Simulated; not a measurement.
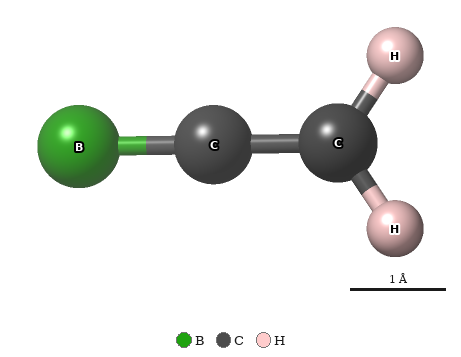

The input geometry (ball-and-stick view, seen on its broad side).

Run report: C2H2B (charge −1), single-point calculation

C2H2B, charge −1, computed with RKS r2SCAN-D4/def2-TZVPPD.

The geometry comes from this level: PBE0-D4/def2-TZVPD.

Log:
```
Functional definition: r2SCAN
  name "r2SCAN"
  cite "Furness, Kaplan, Ning, Perdew & Sun, J. Phys. Chem. Lett. 11, 8208 (2020) doi:10.1021/acs.jpclett.0c02405"
  cite "Furness, Kaplan, Ning, Perdew & Sun, J. Phys. Chem. Lett. 11, 9248 (2020) doi:10.1021/acs.jpclett.0c03077"
  parent r2scan
  parameter k0 = 0.174
  parameter k1 = 0.065
  parameter a1 = 4.9479
  exchange = r2scan_x(k0 = k0, k1 = k1, a1 = a1)
  correlation = r2scan_c
631 factors; their error is unknown
mean field evaluation 1: about -2775.5695 eV, gradient 2.8e1 eV
mean field evaluation 2: about -2768.4490 eV, gradient 5.1e1 eV
mean field evaluation 4: about -2778.0828 eV, gradient 5.2e0 eV
mean field evaluation 8: about -2778.1491 eV, gradient 4.5e-1 eV
mean field evaluation 16: about -2778.1493 eV, gradient 5.9e-5 eV
mean field -2778.14932143 eV, -102.0951044654 hartree, gradient 5.9e-5 eV, S^2 0.000000; 0 other end points of the search recorded, 0 dependent functions left out
reference -2778.14933591 eV, -102.0951049973 hartree; 10, 10 occupied and 135, 135 virtual orbitals, 631 factors
Total energy: -2778.17096583 eV, -102.0958998822 hartree
```

This output came from the following input.

Input:
```yaml
crystal:
  periodic: [false, false, false]
  atoms:
    - {symbol: B, position_ang: [-1.171731, 0.594756, 0.856931]}
    - {symbol: C, position_ang: [-0.068865, 0.009099, 0.167683]}
    - {symbol: C, position_ang: [0.950408, -0.532426, -0.469469]}
    - {symbol: H, position_ang: [0.854514, -1.055117, -1.432637]}
    - {symbol: H, position_ang: [1.983411, -0.507620, -0.092130]}
basis:
  gaussian: {orbitals: "def2-TZVPPD.json"}
total_charge: -1
hamiltonian: {xc: r2scan, dispersion: d4}
```

Command:
```bash
dft run in.yaml --threads 2 --pin off --events-out ev --progress --plain --max-ram 4352MiB
```

Key numbers:

```json
{"quantity": "outcome", "value": "converged"}
{"quantity": "total energy", "value": "−2778.1710 eV"}
{"quantity": "mean-field energy", "value": "−2778.1493 eV"}
{"quantity": "dispersion energy", "value": "−0.0216 eV"}
{"quantity": "SCF solution under orbital rotations", "value": "stable"}
{"quantity": "hardware", "value": "2 threads of Arm Neoverse V2, 95 GiB of memory available, shared host"}
{"quantity": "wall time", "value": "2.3 s (CPU time 3.9 s)"}
{"quantity": "peak memory", "value": "0.12 GiB"}
```
